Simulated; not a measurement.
# Molecular dynamics of C2H6MoO2 (part 1 of 2)

C2H6MoO2, SMILES [CH3][Mo]([CH3])(=[O])=[O], computed with RKS r2SCAN/def2-SVP.

The geometry comes from this level: PBE0-D4/def2-TZVP. Figures and captions count atoms from 1; the log counts them from 0 in places.

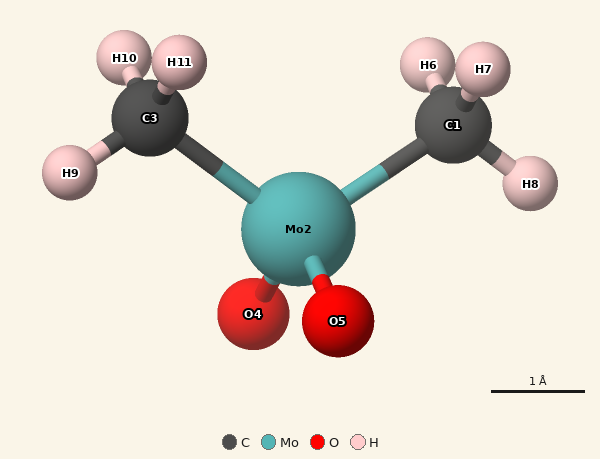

Fig. 1: The input geometry (ball-and-stick view, seen at a tilt; atoms are numbered from 1 in the order of the input). Sticks mark near contacts.

### Input file
```yaml
crystal:
  periodic: [false, false, false]
  atoms:
    - {symbol: C, position_ang: [-1.683982, 0.512683, 0.248551]}
    - {symbol: Mo, position_ang: [0.139644, 0.215610, -0.744267]}
    - {symbol: C, position_ang: [1.568869, -0.732455, 0.463318]}
    - {symbol: O, position_ang: [-0.136358, -0.738697, -2.092094]}
    - {symbol: O, position_ang: [0.741445, 1.706305, -1.212391]}
    - {symbol: H, position_ang: [-2.079249, -0.461411, 0.555155]}
    - {symbol: H, position_ang: [-1.505224, 1.135655, 1.131192]}
    - {symbol: H, position_ang: [-2.422843, 1.006907, -0.385594]}
    - {symbol: H, position_ang: [2.515097, -0.884729, -0.060053]}
    - {symbol: H, position_ang: [1.176773, -1.707365, 0.771522]}
    - {symbol: H, position_ang: [1.751229, -0.109503, 1.345263]}
basis:
  gaussian: {orbitals: def2-SVP}
hamiltonian: {xc: {name: r2SCAN}}
md: {timestep: 0.5 fs, n_steps: 50, ensemble: nvt_nose_hoover, temperature: 700, initial_velocities: maxwell_boltzmann, seed: 763}
```

Run as:
```bash
dft run in.yaml --threads 4 --pin off --events-out ev --progress --plain --max-ram 10444MiB
```

### The program's output
```
Functional definition: r2SCAN
  name "r2SCAN"
  cite "Furness, Kaplan, Ning, Perdew & Sun, J. Phys. Chem. Lett. 11, 8208 (2020) doi:10.1021/acs.jpclett.0c02405"
  cite "Furness, Kaplan, Ning, Perdew & Sun, J. Phys. Chem. Lett. 11, 9248 (2020) doi:10.1021/acs.jpclett.0c03077"
  parent r2scan
  parameter k0 = 0.174
  parameter k1 = 0.065
  parameter a1 = 4.9479
  exchange = r2scan_x(k0 = k0, k1 = k1, a1 = a1)
  correlation = r2scan_c
1253 factors; their error is unknown
mean field evaluation 1: about -8095.8343 eV, gradient 1.0e2 eV
mean field evaluation 2: about -7902.4528 eV, gradient 3.0e2 eV
mean field evaluation 4: about -8116.3092 eV, gradient 1.9e1 eV
mean field evaluation 8: about -8117.1385 eV, gradient 9.1e-1 eV
mean field evaluation 16: about -8117.0881 eV, gradient 2.5e-3 eV
mean field -8117.08807751 eV, -298.2974848884 hartree, gradient 4.4e-5 eV, S^2 0.000000; 0 other end points of the search recorded, 0 dependent functions left out
the calculation of the forces begins
reference -8117.08810272 eV, -298.2974858151 hartree; 24, 24 occupied and 93, 93 virtual orbitals, 1253 factors
md step     0: t =     0.00 fs  T =   700.0 K  F+E_penalty+E_count = -8117.08807751 eV  E_kin = 0.814338 eV  conserved = -8116.27373951 eV  (32 SCF iters)
these checks for a lower state are left out or cut short: starts, cluster_reference, orbital_swaps, neighbouring_geometries, increment
1253 factors; their error is unknown
mean field -8117.08369956 eV, -298.2973240017 hartree, gradient 2.3e-5 eV, S^2 0.000000; 0 other end points of the search recorded, 0 dependent functions left out
the calculation of the forces begins
reference -8117.08372482 eV, -298.2973249303 hartree; 24, 24 occupied and 93, 93 virtual orbitals, 1253 factors
md step     1: t =     0.50 fs  T =   696.3 K  F+E_penalty+E_count = -8117.08369956 eV  E_kin = 0.810059 eV  conserved = -8116.27364087 eV  (34 SCF iters)
[... from here on the SCF iterations and repeated set-up lines of each step are left out, up to the last step ...]
md step     2: t =     1.00 fs  T =   669.5 K  F+E_penalty+E_count = -8117.05205507 eV  E_kin = 0.778899 eV  conserved = -8116.27315689 eV  (35 SCF iters)
md step     3: t =     1.50 fs  T =   625.7 K  F+E_penalty+E_count = -8117.00039833 eV  E_kin = 0.727916 eV  conserved = -8116.27248469 eV  (35 SCF iters)
md step     4: t =     2.00 fs  T =   573.5 K  F+E_penalty+E_count = -8116.93905493 eV  E_kin = 0.667223 eV  conserved = -8116.27183985 eV  (36 SCF iters)
md step     5: t =     2.50 fs  T =   521.6 K  F+E_penalty+E_count = -8116.87809717 eV  E_kin = 0.606741 eV  conserved = -8116.27137478 eV  (36 SCF iters)
md step     6: t =     3.00 fs  T =   476.1 K  F+E_penalty+E_count = -8116.82492260 eV  E_kin = 0.553814 eV  conserved = -8116.27114465 eV  (36 SCF iters)
md step     7: t =     3.50 fs  T =   440.3 K  F+E_penalty+E_count = -8116.78328628 eV  E_kin = 0.512219 eV  conserved = -8116.27112795 eV  (36 SCF iters)
md step     8: t =     4.00 fs  T =   414.6 K  F+E_penalty+E_count = -8116.75353317 eV  E_kin = 0.482353 eV  conserved = -8116.27127270 eV  (36 SCF iters)
md step     9: t =     4.50 fs  T =   397.1 K  F+E_penalty+E_count = -8116.73337695 eV  E_kin = 0.461981 eV  conserved = -8116.27152875 eV  (36 SCF iters)
md step    10: t =     5.00 fs  T =   384.3 K  F+E_penalty+E_count = -8116.71874271 eV  E_kin = 0.447076 eV  conserved = -8116.27184800 eV  (36 SCF iters)
md step    11: t =     5.50 fs  T =   372.0 K  F+E_penalty+E_count = -8116.70463851 eV  E_kin = 0.432713 eV  conserved = -8116.27216286 eV  (36 SCF iters)
md step    12: t =     6.00 fs  T =   356.1 K  F+E_penalty+E_count = -8116.68632406 eV  E_kin = 0.414255 eV  conserved = -8116.27237083 eV  (36 SCF iters)
md step    13: t =     6.50 fs  T =   334.4 K  F+E_penalty+E_count = -8116.66094734 eV  E_kin = 0.388968 eV  conserved = -8116.27235188 eV  (36 SCF iters)
md step    14: t =     7.00 fs  T =   307.5 K  F+E_penalty+E_count = -8116.62932916 eV  E_kin = 0.357745 eV  conserved = -8116.27203252 eV  (36 SCF iters)
md step    15: t =     7.50 fs  T =   280.2 K  F+E_penalty+E_count = -8116.59692395 eV  E_kin = 0.325980 eV  conserved = -8116.27147162 eV  (36 SCF iters)
md step    16: t =     8.00 fs  T =   260.0 K  F+E_penalty+E_count = -8116.57271392 eV  E_kin = 0.302422 eV  conserved = -8116.27090171 eV  (36 SCF iters)
md step    17: t =     8.50 fs  T =   254.1 K  F+E_penalty+E_count = -8116.56556733 eV  E_kin = 0.295624 eV  conserved = -8116.27064008 eV  (35 SCF iters)
md step    18: t =     9.00 fs  T =   265.9 K  F+E_penalty+E_count = -8116.57947641 eV  E_kin = 0.309386 eV  conserved = -8116.27088601 eV  (36 SCF iters)
md step    19: t =     9.50 fs  T =   292.2 K  F+E_penalty+E_count = -8116.61063655 eV  E_kin = 0.339984 eV  conserved = -8116.27156334 eV  (36 SCF iters)
md step    20: t =    10.00 fs  T =   324.3 K  F+E_penalty+E_count = -8116.64862134 eV  E_kin = 0.377313 eV  conserved = -8116.27235761 eV  (36 SCF iters)
md step    21: t =    10.50 fs  T =   351.9 K  F+E_penalty+E_count = -8116.68109446 eV  E_kin = 0.409386 eV  conserved = -8116.27291943 eV  (36 SCF iters)
md step    22: t =    11.00 fs  T =   367.4 K  F+E_penalty+E_count = -8116.69910340 eV  E_kin = 0.427437 eV  conserved = -8116.27306109 eV  (37 SCF iters)
md step    23: t =    11.50 fs  T =   368.6 K  F+E_penalty+E_count = -8116.70002434 eV  E_kin = 0.428794 eV  conserved = -8116.27282186 eV  (38 SCF iters)
md step    24: t =    12.00 fs  T =   358.0 K  F+E_penalty+E_count = -8116.68711642 eV  E_kin = 0.416518 eV  conserved = -8116.27239547 eV  (37 SCF iters)
md step    25: t =    12.50 fs  T =   341.0 K  F+E_penalty+E_count = -8116.66669043 eV  E_kin = 0.396700 eV  conserved = -8116.27199506 eV  (37 SCF iters)
md step    26: t =    13.00 fs  T =   322.7 K  F+E_penalty+E_count = -8116.64488992 eV  E_kin = 0.375359 eV  conserved = -8116.27174201 eV  (37 SCF iters)
md step    27: t =    13.50 fs  T =   306.5 K  F+E_penalty+E_count = -8116.62576299 eV  E_kin = 0.356542 eV  conserved = -8116.27163787 eV  (38 SCF iters)
md step    28: t =    14.00 fs  T =   294.1 K  F+E_penalty+E_count = -8116.61108784 eV  E_kin = 0.342092 eV  conserved = -8116.27161971 eV  (37 SCF iters)
md step    29: t =    14.50 fs  T =   285.7 K  F+E_penalty+E_count = -8116.60121020 eV  E_kin = 0.332410 eV  conserved = -8116.27163391 eV  (37 SCF iters)
md step    30: t =    15.00 fs  T =   281.3 K  F+E_penalty+E_count = -8116.59582261 eV  E_kin = 0.327198 eV  conserved = -8116.27167248 eV  (38 SCF iters)
md step    31: t =    15.50 fs  T =   279.9 K  F+E_penalty+E_count = -8116.59413844 eV  E_kin = 0.325650 eV  conserved = -8116.27175874 eV  (38 SCF iters)
md step    32: t =    16.00 fs  T =   280.4 K  F+E_penalty+E_count = -8116.59463416 eV  E_kin = 0.326229 eV  conserved = -8116.27190790 eV  (37 SCF iters)
md step    33: t =    16.50 fs  T =   280.7 K  F+E_penalty+E_count = -8116.59491223 eV  E_kin = 0.326563 eV  conserved = -8116.27209423 eV  (37 SCF iters)
md step    34: t =    17.00 fs  T =   278.4 K  F+E_penalty+E_count = -8116.59217089 eV  E_kin = 0.323926 eV  conserved = -8116.27224098 eV  (38 SCF iters)
md step    35: t =    17.50 fs  T =   272.0 K  F+E_penalty+E_count = -8116.58440677 eV  E_kin = 0.316417 eV  conserved = -8116.27224311 eV  (36 SCF iters)
md step    36: t =    18.00 fs  T =   261.7 K  F+E_penalty+E_count = -8116.57196467 eV  E_kin = 0.304450 eV  conserved = -8116.27202756 eV  (34 SCF iters)
md step    37: t =    18.50 fs  T =   250.7 K  F+E_penalty+E_count = -8116.55853535 eV  E_kin = 0.291684 eV  conserved = -8116.27162326 eV  (36 SCF iters)
md step    38: t =    19.00 fs  T =   244.5 K  F+E_penalty+E_count = -8116.55057497 eV  E_kin = 0.284413 eV  conserved = -8116.27119267 eV  (36 SCF iters)
md step    39: t =    19.50 fs  T =   248.5 K  F+E_penalty+E_count = -8116.55476794 eV  E_kin = 0.289100 eV  conserved = -8116.27096660 eV  (36 SCF iters)
md step    40: t =    20.00 fs  T =   265.7 K  F+E_penalty+E_count = -8116.57457408 eV  E_kin = 0.309067 eV  conserved = -8116.27109455 eV  (36 SCF iters)
md step    41: t =    20.50 fs  T =   294.3 K  F+E_penalty+E_count = -8116.60802856 eV  E_kin = 0.342409 eV  conserved = -8116.27153259 eV  (37 SCF iters)
md step    42: t =    21.00 fs  T =   328.9 K  F+E_penalty+E_count = -8116.64841144 eV  E_kin = 0.382628 eV  conserved = -8116.27206880 eV  (36 SCF iters)
md step    43: t =    21.50 fs  T =   362.5 K  F+E_penalty+E_count = -8116.68740833 eV  E_kin = 0.421654 eV  conserved = -8116.27246458 eV  (36 SCF iters)
md step    44: t =    22.00 fs  T =   389.7 K  F+E_penalty+E_count = -8116.71872095 eV  E_kin = 0.453315 eV  conserved = -8116.27258917 eV  (36 SCF iters)
md step    45: t =    22.50 fs  T =   408.6 K  F+E_penalty+E_count = -8116.74011386 eV  E_kin = 0.475345 eV  conserved = -8116.27246524 eV  (36 SCF iters)
md step    46: t =    23.00 fs  T =   420.5 K  F+E_penalty+E_count = -8116.75315687 eV  E_kin = 0.489171 eV  conserved = -8116.27222579 eV  (36 SCF iters)
md step    47: t =    23.50 fs  T =   428.1 K  F+E_penalty+E_count = -8116.76128712 eV  E_kin = 0.498074 eV  conserved = -8116.27201926 eV  (36 SCF iters)
md step    48: t =    24.00 fs  T =   434.1 K  F+E_penalty+E_count = -8116.76759344 eV  E_kin = 0.505062 eV  conserved = -8116.27192298 eV  (36 SCF iters)
md step    49: t =    24.50 fs  T =   439.8 K  F+E_penalty+E_count = -8116.77360203 eV  E_kin = 0.511677 eV  conserved = -8116.27192157 eV  (36 SCF iters)
these checks for a lower state are left out or cut short: starts, cluster_reference, orbital_swaps, neighbouring_geometries, increment
1253 factors; their error is unknown
mean field evaluation 416: about -8116.7791 eV, gradient 3.1e-1 eV
mean field -8116.77941941 eV, -298.2861419126 hartree, gradient 7.8e-6 eV, S^2 0.000000; 0 other end points of the search recorded, 0 dependent functions left out
the calculation of the forces begins
reference -8116.77944475 eV, -298.2861428440 hartree; 24, 24 occupied and 93, 93 virtual orbitals, 1253 factors
1253 factors; their error is unknown
mean field -8116.77941941 eV, -298.2861419126 hartree, gradient 4.2e-5 eV, S^2 0.000000; 1 other end points of the search recorded, 0 dependent functions left out
the calculation of the forces begins
reference -8116.77944475 eV, -298.2861428440 hartree; 24, 24 occupied and 93, 93 virtual orbitals, 1253 factors
md step    50: t =    25.00 fs  T =   445.3 K  F+E_penalty+E_count = -8116.77941941 eV  E_kin = 0.518086 eV  conserved = -8116.27195169 eV  (36 SCF iters)
```

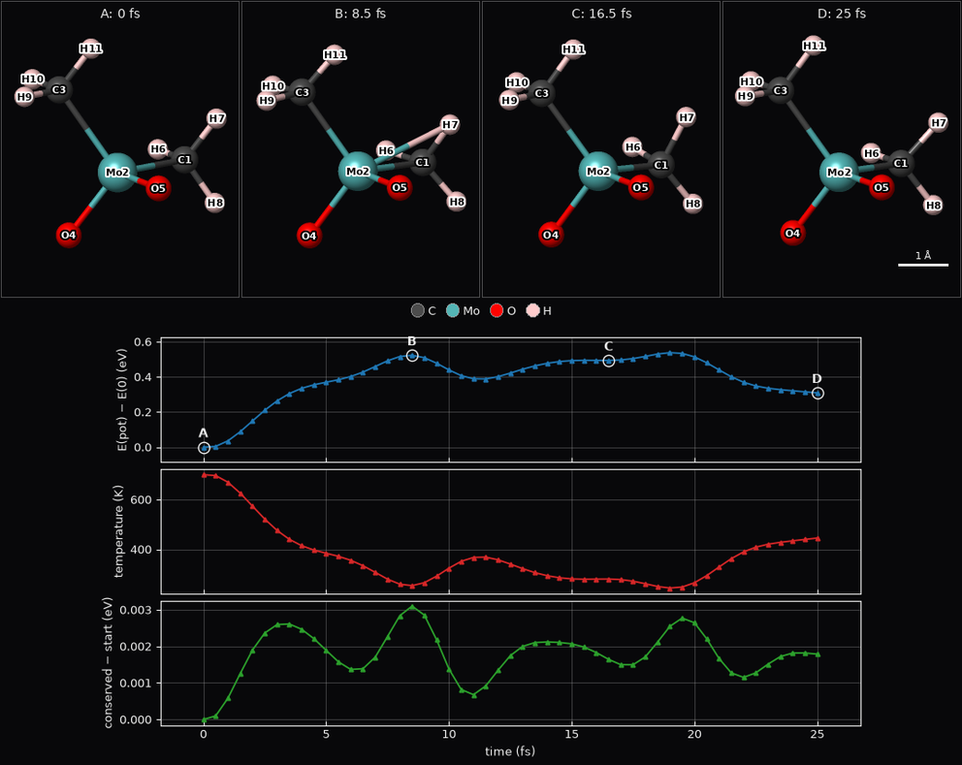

Fig. 2: Frames of the molecular dynamics (ball-and-stick, seen at a tilt) above the curves, on which the letters mark them. The trajectory kept here has 51 frames over 25 fs. The temperature starts at 700 K, ranges from 244 to 700 K and averages 325 K over the second half. The potential energy ends 0.309 eV above its first value. The conserved quantity stays within 0.0031 eV. After an unweighted best fit of the last frame on the first, the root-mean-square displacement is 0.10 Å, and O4 has moved furthest (0.22 Å).

```
Total energy: -8116.77944475 eV, -298.2861428440 hartree
Atom 0 at    -1.648197     0.433825     0.134307 Å, force    -2.019937     1.673189     1.402418 eV/Å
Atom 1 at     0.159891     0.230233    -0.747798 Å, force     0.453886     0.915979     1.021455 eV/Å
Atom 2 at     1.544610    -0.750185     0.456622 Å, force     1.006064     0.264871     1.188269 eV/Å
Atom 3 at    -0.275574    -0.781338    -1.997087 Å, force     0.190927    -0.587569    -1.549862 eV/Å
Atom 4 at     0.760446     1.760178    -1.183381 Å, force    -0.027930    -0.355187    -0.393621 eV/Å
Atom 5 at    -1.964952    -0.571359     0.403794 Å, force    -0.056032    -0.725320     0.158381 eV/Å
Atom 6 at    -1.659587     1.055762     1.085601 Å, force     0.420707    -0.493725    -0.658701 eV/Å
Atom 7 at    -2.536056     0.862446    -0.413748 Å, force     0.838518    -0.294116    -0.095548 eV/Å
Atom 8 at     2.539075    -0.890359    -0.050327 Å, force    -0.550638     0.189273     0.316139 eV/Å
Atom 9 at     1.177551    -1.770362     0.713703 Å, force     0.018804     0.334530     0.021020 eV/Å
Atom 10 at     1.723203    -0.125849     1.427233 Å, force    -0.274370    -0.921925    -1.409951 eV/Å
Dipole moment:    -0.126059    -0.247582     0.669446 e Å
```

### Trajectory as extended XYZ (Å, eV, eV/Å), 19 of the 51 frames kept, from step=0 to step=50
```
11
Properties=species:S:1:pos:R:3:forces:R:3 step=0 time_fs=0.0 energy=-8117.08808 temperature=700.0
C    -1.6840    0.5127    0.2486    0.2655  -0.0497  -0.1265
Mo    0.1396    0.2156   -0.7443   -0.1434  -0.2428   0.8063
C     1.5689   -0.7325    0.4633   -0.2135   0.1347  -0.1581
O    -0.1364   -0.7387   -2.0921   -0.1154  -0.4054  -0.6149
O     0.7414    1.7063   -1.2124    0.2667   0.6579  -0.2324
H    -2.0792   -0.4614    0.5552   -0.1212  -0.2871   0.0808
H    -1.5052    1.1357    1.1312    0.0503   0.1922   0.2537
H    -2.4228    1.0069   -0.3856   -0.2422   0.1561  -0.1906
H     2.5151   -0.8847   -0.0601    0.3020  -0.0532  -0.1538
H     1.1768   -1.7074    0.7715   -0.1107  -0.2897   0.0816
H     1.7512   -0.1095    1.3453    0.0618   0.1870   0.2539
11
Properties=species:S:1:pos:R:3:forces:R:3 step=3 time_fs=1.5 energy=-8117.00040 temperature=625.7
C    -1.6866    0.4985    0.2375    0.5293   1.9222  -0.4230
Mo    0.1429    0.2165   -0.7411   -0.4708  -0.3418   0.1568
C     1.5563   -0.7274    0.4544    0.5884   0.6434   0.6548
O    -0.1496   -0.7449   -2.0902    0.0008  -0.2162  -0.3226
O     0.7412    1.7082   -1.2097    0.3000   0.7143  -0.2374
H    -2.0178   -0.4834    0.5085   -0.5863  -0.8744   0.5185
H    -1.4471    1.1840    1.0920   -0.2204  -0.5925  -0.1361
H    -2.4293    1.0446   -0.3911    0.2050  -0.4498   0.2118
H     2.5103   -0.8965   -0.0860   -0.1181   0.1685   0.1949
H     1.1692   -1.7174    0.7304   -0.1131  -0.1227   0.2657
H     1.7361   -0.0555    1.3646   -0.1148  -0.8509  -0.8836
11
Properties=species:S:1:pos:R:3:forces:R:3 step=6 time_fs=3.0 energy=-8116.82492 temperature=476.1
C    -1.6882    0.4877    0.2257    0.6041   2.5927  -0.4344
Mo    0.1460    0.2172   -0.7378   -0.8030  -0.4024  -0.5309
C     1.5448   -0.7213    0.4466    1.0315   0.4899   0.9235
O    -0.1629   -0.7514   -2.0888    0.1307  -0.0115  -0.0135
O     0.7414    1.7111   -1.2074    0.3120   0.7095  -0.2207
H    -1.9684   -0.5226    0.4724   -0.6459  -0.5519   0.6193
H    -1.3936    1.2199    1.0503   -0.4515  -1.1536  -0.2696
H    -2.4318    1.0729   -0.3924    0.3991  -0.8773   0.4026
H     2.5031   -0.9048   -0.1079   -0.3911   0.3357   0.4379
H     1.1592   -1.7298    0.6949   -0.0424   0.2067   0.3622
H     1.7188   -0.0189    1.3661   -0.1434  -1.3378  -1.2765
```

A run of the calculation behind this (11 atoms in its input) took 77 s on 4 threads of Intel Xeon Platinum 8488C. The host was shared, and the program was a development build.
